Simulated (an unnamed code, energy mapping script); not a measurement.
# EuMg2Bi2: J from the energies of magnetic orders

Aim: the exchange couplings of EuMg2Bi2 from the energies of a few collinear orders, and the ordering temperature that they give.

Method: PBE with U = 6 eV on Eu f, ortho-atomic projectors; plane waves, U on orthogonalised atomic orbitals unless named otherwise, collinear spin, no spin–orbit coupling, in the unnamed code.

**1. The starting structure**

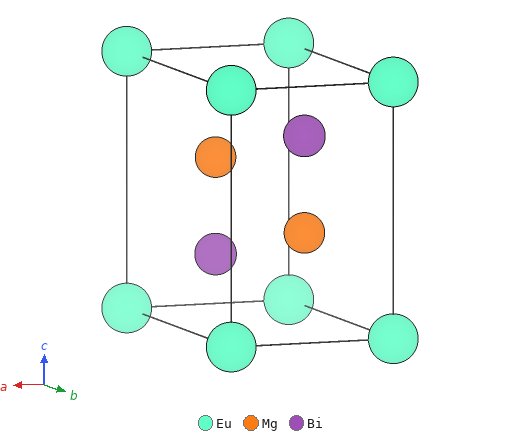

The cell as given, from a free direction (europium green, magnesium orange, bismuth purple). Some periodic images of atoms are drawn too.

A Hubbard U penalises fractional filling of the shell. It raises the cost of virtual hops to the neighbours, so couplings that rest on such hops usually weaken.

**2. A first run with parallel moments**

One run in the crystal's own cell, under PBE with U = 5.4 eV on Eu f, ortho-atomic projectors, shows which elements keep a moment. Transition or f elements with 0.3 μB or more enter the spin model; moments induced on other atoms do not.

Contents of input.yaml:

```yaml
crystal:
  lattice:
    - [4.7716, 0.0, 0.0]
    - [-2.3858, 4.132326817, 0.0]
    - [0.0, 0.0, 7.8365]
  atoms:
    - { symbol: Eu, position: [0.0, 0.0, 0.0], spin: 7.0 }
    - { symbol: Mg, position: [0.666666667, 0.333333333, 0.6276] }
    - { symbol: Mg, position: [0.333333333, 0.666666667, 0.3724] }
    - { symbol: Bi, position: [0.666666667, 0.333333333, 0.24992] }
    - { symbol: Bi, position: [0.333333333, 0.666666667, 0.75008] }
magnetization:
  spin_polarized: true
kpoints:
  mp_grid: { grid: [7, 7, 4] }
hamiltonian:
  xc: pbe
  hubbard:
    sites: [{ species: Eu, l: f, u_eff: 5.4 }]
    projectors: ortho-atomic
scf:
  occupations: { method: fermi_dirac, width: 0.1 }
output:
  eigenvalues: true
```

Launch:

```sh
$ dft run input.yaml --threads 4 --pin off --max-ram 8192MiB --backend cpu --events-out ev --progress --plain --runs-dir out
```

Numbers of over 12 decimals in the logs are rounded to 6 here.

The log of the run:

```text
Engine: dft, aarch64-unknown-linux-gnu
Pseudopotentials: kind: paw
Pseudopotential: Eu, paw, valence charge 17, recommended cutoff 420 eV (normal), Eu.paw
Pseudopotential: Mg, paw, valence charge 10, recommended cutoff 420 eV (normal), Mg.paw
Pseudopotential: Bi, paw, valence charge 15, recommended cutoff 420 eV (normal), Bi.paw
Functional definition: PBE
  parameter kappa = 0.804
  parameter beta = 0.066725
  exchange = pbe_x(kappa = kappa, mu = beta*pi^2/3)
  correlation = pbe_c(beta = beta)
Crystal: 5 atoms, lattice volume = 154.519 Å³
Basis set: ecut = 420 eV, 3009 PW (Γ)
Bands: 47, of which v1, the nominal top of the filled ones, is band 34 counted from 1 (33 counted from 0)
Symmetry: 12 space group operations
Space group: P-3m1 (ITA 164), of the structure as read, at distance tolerance 5.4e-5 Å
Magnetic group: BNS 164.85 (UNI 1315), of the structure as read, at distance tolerance 5.4e-5 Å
k-points: 28 of 196
Non-local potential: Eu, projectors of the file, l = 0: 3, l = 1: 2, l = 2: 2, l = 3: 3
Non-local potential: Mg, projectors of the file, l = 0: 3, l = 1: 2, l = 2: 1
Non-local potential: Bi, projectors of the file, l = 0: 2, l = 1: 2, l = 2: 2, l = 3: 2
PAW form: soft (Blöchl's): semilocal exchange-correlation on the pseudo side does not see the compensation charge
PAW one-centre angular grid: Eu, 590 points (default); XC on 64 Gauss nodes
PAW one-centre angular grid: Mg, 110 points (default); XC on 64 Gauss nodes
PAW one-centre angular grid: Bi, 590 points (default); XC on 64 Gauss nodes
Initial density: superposition of atomic densities (chi_scale 0.1, normalization cell, long waves kept (reshape's long-wave potential 0.09 eV rms))
Initial wavefunctions: pseudopotential atomic-orbital guess
Functional: x = pbe(κ = 0.804, μ = 0.219515), c = pbe(β = 0.066725)
SCF iter   1: F=—  HF=-37408.608778 eV  |F-HF|=—  |Δ(HF+E_count)|=         —  Δρ=4.33e-2 (↑4.33e-2 ↓2.33e-2)  dr2=4.07e0  dr2_m=7.07e-1  M=6.992 μB ∫|m|=7.171 μB  β_m=0.30  ethr=3.10e-3  ⟨swp⟩=6.7  Hψ=11024  notcnv=0  defer=19
preconditioner: auto → Kerker (q_TF=auto, 2.374 Å⁻¹)  [metal: Δε(μ)=0.059 eV  Ē_g=8.298 eV  σ=0.100 eV  W_gap=0.15  n_scr=34 (ndim 8)  ℏωp=14.3 eV  f_vac=0.008  D(μ)=0.39/eV (n_scr^D=0)]
spin=Collinear: Kerker preconditioning applied to the charge; magnetization (m = ρ↑ − ρ↓) channel mixes plain (no charge-response kernel on spin).
SCF iter   2: F=—  HF=-37408.695482 eV  |F-HF|=—  |Δ(HF+E_count)|=   8.67e-2  Δρ=2.59e-2 (↑2.59e-2 ↓1.60e-2)  dr2=1.70e0  dr2_m=2.72e-1  M=6.996 μB ∫|m|=7.188 μB  β_m=0.46  ethr=3.10e-3  ⟨swp⟩=3.8  Hψ=5622  notcnv=0  defer=1
[...]
SCF iter   2: F=—  HF=-37409.879377 eV  |F-HF|=—  |Δ(HF+E_count)|=   1.18e-4  Δρ=1.20e-4 (↑1.20e-4 ↓7.15e-5)  dr2=3.58e-4  dr2_m=2.53e-6  M=7.000 μB ∫|m|=7.219 μB  β_m=0.30  ethr=9.84e-8  ⟨swp⟩=2.3  Hψ=4057  notcnv=0
SCF iter   3: F=—  HF=-37409.879323 eV  |F-HF|=—  |Δ(HF+E_count)|=   5.42e-5  Δρ=3.74e-5 (↑3.74e-5 ↓3.56e-5)  dr2=8.86e-5  dr2_m=1.91e-8  M=7.000 μB ∫|m|=7.220 μB  β_m=0.40  ethr=9.84e-8  ⟨swp⟩=2.5  Hψ=3638  notcnv=0
SCF iter   4: F=—  HF=-37409.879307 eV  |F-HF|=—  |Δ(HF+E_count)|=   1.59e-5  Δρ=8.64e-6 (↑7.26e-6 ↓8.64e-6)  dr2=2.04e-6  dr2_m=5.70e-9  M=7.000 μB ∫|m|=7.220 μB  β_m=0.43  ethr=9.84e-8  ⟨swp⟩=2.0  Hψ=2936  notcnv=0
SCF iter   5: F=—  HF=-37409.879306 eV  |F-HF|=—  |Δ(HF+E_count)|=   1.25e-7  Δρ=4.84e-6 (↑4.84e-6 ↓4.68e-6)  dr2=1.59e-7  dr2_m=4.47e-9  M=7.000 μB ∫|m|=7.220 μB  β_m=0.71  ethr=3.04e-9  ⟨swp⟩=2.0  Hψ=3226  notcnv=0
SCF iter   6: F=-37409.879307 eV  HF=-37409.879307 eV  |F-HF|=9.00e-9  |Δ(HF+E_count)|=   1.11e-7  Δρ=9.34e-7 (↑9.25e-7 ↓9.34e-7)  dr2=7.74e-9  dr2_m=2.70e-11  M=7.000 μB ∫|m|=7.220 μB  ethr=1.49e-10  ⟨swp⟩=6.9  Hψ=9701  notcnv=0
SCF 1 converged in 6 iterations: F = -37409.879307 eV  dr2 = 7.74e-9
[...]
SCF converged after 13 iterations (7 of them in the search for the orbital order of the open f shells)
Magnetization: 7.0003 μB (37.0002 up, 29.9998 down)
Absolute magnetization: 7.2209 μB (∫|ρ↑−ρ↓|, with the PAW one-centre terms)
Spin contamination: 0.0161 ħ² per cell (⟨S²⟩ above its minimum at these occupations)
Per-site moments (μB) at R_I (Å): [(6.963059, 1.394293), (-0.00972619, 1.203386), (-0.00972619, 1.203386), (-0.020586, 1.203386), (-0.020586, 1.203386)]
Free energy (F): -37409.879307 eV
Harris-Foulkes:  -37409.879307 eV  (|F-HF|=9.00e-9)
Internal energy: -37409.875874 eV  (E = F + TS)
E sigma→0 (E₀):  -37409.877590 eV
Entropy (-TS):   -0.003432 eV (-0.686 meV/atom)
Fermi energy:    8.668300 eV
--- Per-component energies (eV) ---
  E_band       = -966.833670
  E_kinetic    = 1109.069783
  E_local      = -8666.339682  (includes V_loc(G=0)·N_el)
  E_nonlocal   = 1788.511215
  E_hartree    = 3121.617738
  E_xc         = -535.389871
  E_vxc        = -563.823963  (∫ρ·V_xc dr)
  E_hubbard    = 0.102396  (on-site DFT+U / exact-exchange correction)
  E_vhub       = -18.630388  (the Hubbard potential's part of the band-sum identity)
  E_paw        = -28306.032888  (= ΣΔE_a)
  E_vpaw       = -858.852975  (= ΣTr[D̂ρ^β])
  E_aug_tail   = -0.000880  (compensation charges beyond the density's cutoff)
  E_ewald      = -5921.413687
  E_smearing   = -0.003432  (= −TS)
  E_closure    = -0.000000  (closes the sum)
  Σ components = -37409.879307   (vs F -37409.879307, Δ=0.00e0)
--- Band table (eV; the first three rows and the last of 56) ---
  k-point 0 ↑: bands = [... 30 lower, 6.6211, 6.6579, 7.0859, 7.0859, 8.4909, 8.4909, 8.5308, 8.8506, ... 9 higher]
  k-point 1 ↑: bands = [... 30 lower, 6.6217, 6.6580, 7.2024, 7.2024, 7.2283, 8.2470, 8.2470, 9.3325, ... 9 higher]
  k-point 2 ↑: bands = [... 30 lower, 6.6224, 6.6580, 6.7389, 7.3738, 7.3738, 7.9695, 7.9695, 9.2945, ... 9 higher]
  k-point 27 ↓: bands = [... 30 lower, 10.1979, 10.2470, 11.6243, 11.9375, 12.2430, 12.7222, 12.8021, 13.1658, ... 9 higher]
Occupation matrices written to <dir>
```

It took 16 s on 4 threads of Arm Neoverse V1, shared host; peak memory 0.68 GiB; 58 s of CPU time.

Spin moment in the sphere by atom:

```csv
atom,spin moment in the sphere (μB)
Eu1,6.96
Mg2,-0.01
Mg3,-0.01
Bi4,-0.02
Bi5,-0.02
```

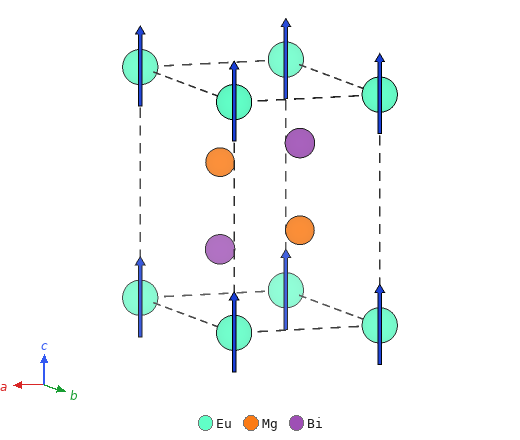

Spin moment in the sphere as arrows, the longest 6.96 μB. Up and down stand for the sign. Arrows give size and sign along the axis of quantisation, drawn up and down the page. Some periodic images of atoms are drawn too.

The run ends ferromagnetic; Eu carries the moments.

**3. One set of occupation matrices for all orders**

A corrected shell can settle in several orbital fillings. One parallel run, with an occupation width a fifth wider than the orders use, therefore is to supply the occupation matrices. All orders start from them.

Changes to input.yaml since step 2:

```diff
@@ -18,6 +18,6 @@
   hubbard:
-    sites: [{ species: Eu, l: f, u_eff: 5.4 }]
+    sites: [{ species: Eu, l: f, u_eff: 6.0 }]
     projectors: ortho-atomic
 scf:
-  occupations: { method: fermi_dirac, width: 0.1 }
+  occupations: { method: fermi_dirac, width: 0.12 }
 output:
```

The log of the run:

```text
[...]
Crystal: 5 atoms, lattice volume = 154.519 Å³
Basis set: ecut = 420 eV, 3009 PW (Γ)
Bands: 47, of which v1, the nominal top of the filled ones, is band 34 counted from 1 (33 counted from 0)
Symmetry: 12 space group operations
[...]
k-points: 28 of 196
[...]
SCF iter   1: F=—  HF=-37408.552118 eV  |F-HF|=—  |Δ(HF+E_count)|=         —  Δρ=4.46e-2 (↑4.46e-2 ↓2.33e-2)  dr2=4.29e0  dr2_m=7.38e-1  M=6.995 μB ∫|m|=7.184 μB  β_m=0.30  ethr=3.10e-3  ⟨swp⟩=6.8  Hψ=11087  notcnv=0  defer=19
[...]
SCF iter   6: F=-37409.869202 eV  HF=-37409.869202 eV  |F-HF|=8.46e-9  |Δ(HF+E_count)|=   1.06e-7  Δρ=9.27e-7 (↑9.27e-7 ↓9.21e-7)  dr2=8.00e-9  dr2_m=4.46e-11  M=7.001 μB ∫|m|=7.222 μB  ethr=1.49e-10  ⟨swp⟩=7.2  Hψ=9690  notcnv=0
SCF 1 converged in 6 iterations: F = -37409.869202 eV  dr2 = 8.00e-9
[...]
SCF converged after 13 iterations (7 of them in the search for the orbital order of the open f shells)
Magnetization: 7.0011 μB (37.0006 up, 29.9994 down)
Absolute magnetization: 7.2230 μB (∫|ρ↑−ρ↓|, with the PAW one-centre terms)
[...]
Per-site moments (μB) at R_I (Å): [(6.966158, 1.394293), (-0.00978947, 1.203386), (-0.00978947, 1.203386), (-0.020661, 1.203386), (-0.020661, 1.203386)]
Free energy (F): -37409.869202 eV
[...]
Internal energy: -37409.862450 eV  (E = F + TS)
E sigma→0 (E₀):  -37409.865826 eV
Entropy (-TS):   -0.006752 eV (-1.350 meV/atom)
Fermi energy:    8.657104 eV
[...]
--- Band table (eV; the first three rows and the last of 56) ---
  k-point 0 ↑: bands = [... 30 lower, 6.3558, 6.3920, 7.0862, 7.0862, 8.4747, 8.4747, 8.5154, 8.8512, ... 9 higher]
  k-point 1 ↑: bands = [... 30 lower, 6.3564, 6.3920, 7.1735, 7.2004, 7.2004, 8.2291, 8.2291, 9.3312, ... 9 higher]
  k-point 2 ↑: bands = [... 30 lower, 6.3569, 6.3920, 6.4975, 7.3744, 7.3744, 7.9462, 7.9462, 9.2953, ... 9 higher]
  k-point 27 ↓: bands = [... 30 lower, 10.1991, 10.2480, 11.6258, 11.9423, 12.2472, 12.7258, 12.8049, 13.1683, ... 9 higher]
Occupation matrices written to <dir>
```

Wall time 16 s (4 threads); peak memory 0.67 GiB.

Numbers from this step:

```yaml
final_state: ferromagnetic
electrons_in_the_corrected_shells: 6.978 e
largest_moment: 6.966 μB
```

**4. Parallel start in cell A (10 atoms)**

Each cell gets its own parallel run on the same mesh, so that most of the mesh error cancels in the differences.

Contents of input.yaml:

```yaml
crystal:
  lattice:
    - [-4.7716, 0.0, 0.0]
    - [0.0, 8.264653634, 0.0]
    - [2.3858, -4.132326817, -7.8365]
  atoms:
    - { symbol: Eu, position: [0.0, 0.0, 0.0], spin: 7.0 }
    - { symbol: Eu, position: [0.5, 0.5, 0.0], spin: 7.0 }
    - { symbol: Mg, position: [0.186199999, 0.852866666, 0.3724] }
    - { symbol: Mg, position: [0.6862, 0.352866667, 0.3724] }
    - { symbol: Mg, position: [0.8138, 0.147133334, 0.6276] }
    - { symbol: Mg, position: [0.3138, 0.647133333, 0.6276] }
    - { symbol: Bi, position: [0.37504, 0.041706666, 0.75008] }
    - { symbol: Bi, position: [0.87504, 0.541706667, 0.75008] }
    - { symbol: Bi, position: [0.62496, 0.958293334, 0.24992] }
    - { symbol: Bi, position: [0.12496, 0.458293333, 0.24992] }
magnetization:
  spin_polarized: true
kpoints:
  mp_grid: { grid: [7, 4, 7] }
hamiltonian:
  xc: pbe
  hubbard:
    sites:
      - { species: Eu, l: f, u_eff: 6.0 }
      - { site: 0, l: f, u_eff: 6.0, starting_ns: [{ spin: up, occupation_matrix: eu1_major }, { spin: down, occupation_matrix: eu1_minor }] }
      - { site: 1, l: f, u_eff: 6.0, starting_ns: [{ spin: up, occupation_matrix: eu1_major }, { spin: down, occupation_matrix: eu1_minor }] }
    projectors: ortho-atomic
    occupation_matrices:
      eu1_major:
        matrix:
          - [0.996, 0.0, 0.0, 0.0, 0.0, 0.0, -0.001]
          - [0.0, 0.996, 0.0, 0.0, 0.001, 0.0, 0.0]
          - [0.0, 0.0, 0.996, 0.001, 0.0, 0.0, 0.0]
          - [0.0, 0.0, 0.001, 0.995, 0.0, 0.0, 0.0]
          - [0.0, 0.001, 0.0, 0.0, 0.995, 0.0, 0.0]
          - [0.0, 0.0, 0.0, 0.0, 0.0, 0.997, 0.0]
          - [-0.001, 0.0, 0.0, 0.0, 0.0, 0.0, 0.996]
      eu1_minor:
        matrix:
          - [0.001, 0.0, 0.0, 0.0, 0.0, 0.0, 0.0]
          - [0.0, 0.001, 0.0, 0.0, 0.0, 0.0, 0.0]
          - [0.0, 0.0, 0.001, 0.0, 0.0, 0.0, 0.0]
          - [0.0, 0.0, 0.0, 0.002, 0.0, 0.0, 0.0]
          - [0.0, 0.0, 0.0, 0.0, 0.002, 0.0, 0.0]
          - [0.0, 0.0, 0.0, 0.0, 0.0, 0.001, 0.0]
          - [0.0, 0.0, 0.0, 0.0, 0.0, 0.0, 0.001]
scf:
  occupations: { method: fermi_dirac, width: 0.1 }
output:
  eigenvalues: true
  write_density: true
  write_potential: true
  elf: true
  volumetric_format: npy
```

The log of the run:

```text
[...]
Crystal: 10 atoms, lattice volume = 309.037 Å³
Basis set: ecut = 420 eV, 6025 PW (Γ)
Bands: 89, of which v1, the nominal top of the filled ones, is band 67 counted from 1 (66 counted from 0)
Symmetry: 8 space group operations
[...]
k-points: 60 of 196
[...]
Starting moments: Σ|m| = 14 μB on 2 of 10 sites
[...]
SCF iter   1: F=—  HF=-74817.196303 eV  |F-HF|=—  |Δ(HF+E_count)|=         —  Δρ=1.68e-1 (↑1.68e-1 ↓1.25e-1)  dr2=1.04e1  dr2_m=6.01e1  M=14.027 μB ∫|m|=15.322 μB  β_m=1.00  ethr=3.10e-3  ⟨swp⟩=6.8  Hψ=44576  notcnv=0
[...]
SCF iter  12: F=—  HF=-74819.729319 eV  |F-HF|=—  |Δ(HF+E_count)|=   1.58e-2  Δρ=6.89e-5 (↑3.74e-5 ↓6.89e-5)  dr2=5.56e-6  dr2_m=7.25e-6  M=14.001 μB ∫|m|=14.445 μB  β_m=0.30  ethr=9.94e-9  ⟨swp⟩=3.1  Hψ=20250  notcnv=0  defer=864
[...]
spin-set hold released at iteration 12 (site moments contracting): the magnetisation degrees of freedom join the quasi-Newton model from the next iteration; the mixer history was flushed
SCF iter  13: F=—  HF=-74819.736539 eV  |F-HF|=—  |Δ(HF+E_count)|=   7.22e-3  Δρ=9.72e-5 (↑6.38e-5 ↓9.72e-5)  dr2=4.35e-6  dr2_m=1.79e-5  M=14.001 μB ∫|m|=14.445 μB  β_m=0.65  ethr=4.15e-9  ⟨swp⟩=3.0  Hψ=20023  notcnv=0  defer=862
[...]
SCF iter  17: F=-74819.743882 eV  HF=-74819.743882 eV  |F-HF|=3.00e-9  |Δ(HF+E_count)|=   1.17e-7  Δρ=3.42e-6 (↑3.42e-6 ↓1.86e-6)  dr2=1.07e-8  dr2_m=1.91e-8  M=14.001 μB ∫|m|=14.443 μB  ethr=7.46e-11  ⟨swp⟩=17.9  Hψ=49106  notcnv=0
SCF 1 converged in 17 iterations: F = -74819.743882 eV  dr2 = 1.07e-8
[...]
SCF converged after 17 iterations
Magnetization: 14.0008 μB (74.0004 up, 59.9996 down)
Absolute magnetization: 14.4447 μB (∫|ρ↑−ρ↓|, with the PAW one-centre terms)
[...]
Per-site moments (μB) at R_I (Å): [(6.965992, 1.394293), (6.965992, 1.394293), (-0.00987642, 1.203386), (-0.00987642, 1.203386), (-0.00987642, 1.203386), (-0.00987642, 1.203386), (-0.020508, 1.203386), (-0.020508, 1.203386), (-0.020508, 1.203386), (-0.020508, 1.203386)]
Free energy (F): -74819.743882 eV
[...]
Internal energy: -74819.738620 eV  (E = F + TS)
E sigma→0 (E₀):  -74819.741251 eV
Entropy (-TS):   -0.005263 eV (-0.526 meV/atom)
Fermi energy:    8.674653 eV
[...]
--- Specified on-site occupations, and those of the state reported ---
  electrons in the specified blocks: 13.9600 specified, 13.9554 found
  site 0 (l=f) ↓: largest change of an orbital's occupation 0.0009; electrons 0.0090 specified, 0.0066 found; spectral distance 0.0013
[...]
site 1 (l=f) ↑: largest change of an orbital's occupation 0.0006; electrons 6.9710 specified, 6.9711 found; spectral distance 0.0009
[...]
--- Band table (eV; the first three rows and the last of 120) ---
  k-point 0 ↑: bands = [... 63 lower, 6.3778, 6.3928, 6.4044, 6.5064, 7.0859, 7.0861, 7.5496, 7.5877, ... 18 higher]
  k-point 1 ↑: bands = [... 63 lower, 6.3653, 6.3928, 6.3967, 6.5681, 7.1253, 7.1255, 7.3577, 7.5237, ... 18 higher]
  k-point 2 ↑: bands = [... 63 lower, 6.3652, 6.3928, 6.3945, 6.7135, 6.9373, 6.9941, 7.2311, 7.2313, ... 18 higher]
  k-point 59 ↓: bands = [... 63 lower, 10.4028, 10.8864, 11.1754, 11.4331, 11.8388, 12.0777, 12.1747, 12.7228, ... 18 higher]
Occupation matrices written to <dir>
```

Wall time 1.7 min (4 threads); peak memory 2.8 GiB.

Spin moment in the sphere by atom:

```csv
atom,spin moment in the sphere (μB)
Eu1,6.97
Eu2,6.97
Mg3,-0.01
Mg4,-0.01
Mg5,-0.01
Mg6,-0.01
Bi7,-0.02
Bi8,-0.02
Bi9,-0.02
Bi10,-0.02
```

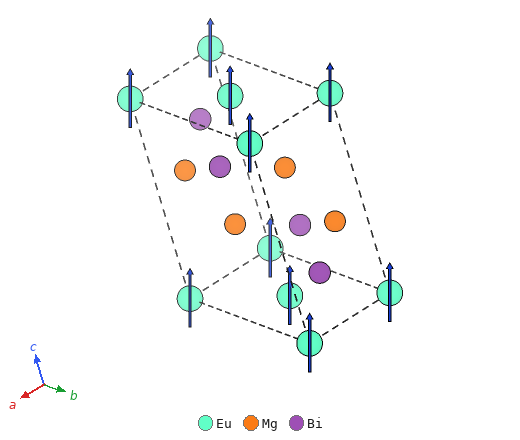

Spin moment in the sphere as arrows, the longest 6.97 μB. Up and down stand for the sign. Arrows give size and sign along the axis of quantisation, drawn up and down the page. Some periodic images of atoms are drawn too.

The run ends ferromagnetic.

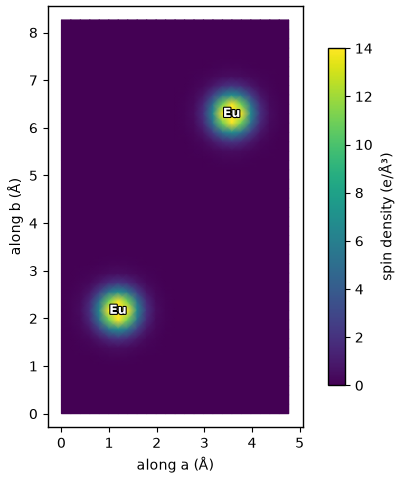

Spin density in the ab plane at fractional z = 0.000, with atoms of Eu within 0.2 Å of it. The map starts off the cell's origin, so that atoms lie inside it.

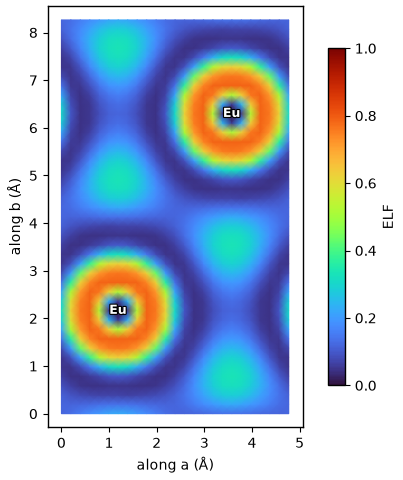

ELF in the ab plane at fractional z = 0.000, with atoms of Eu within 0.2 Å of it. It is the smooth field of the valence electrons, not physical close to the nuclei. The map starts off the cell's origin, so that atoms lie inside it.

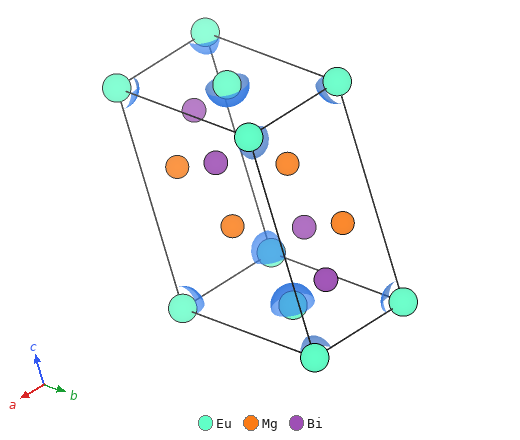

Surface of ELF = 0.71.

(Continued in part 2 of 3.)

[Logs and program files are shortened in this print: banners, set-up blocks, solver, clock and traceback lines can be left out without a mark of their own.]

[Logs are printed without paths, hosts, clocks, repeated set-up lines and the standing remarks that a program may print on its own settings, such as how far it seeks lower states.]

[Hosts, paths, dates, database ids (printed as entryN), source tags and the programs' standing remarks are cut or masked in the printed files.]

[Where a cell is said to come from a database of computed structures, the database is the Materials Project.]
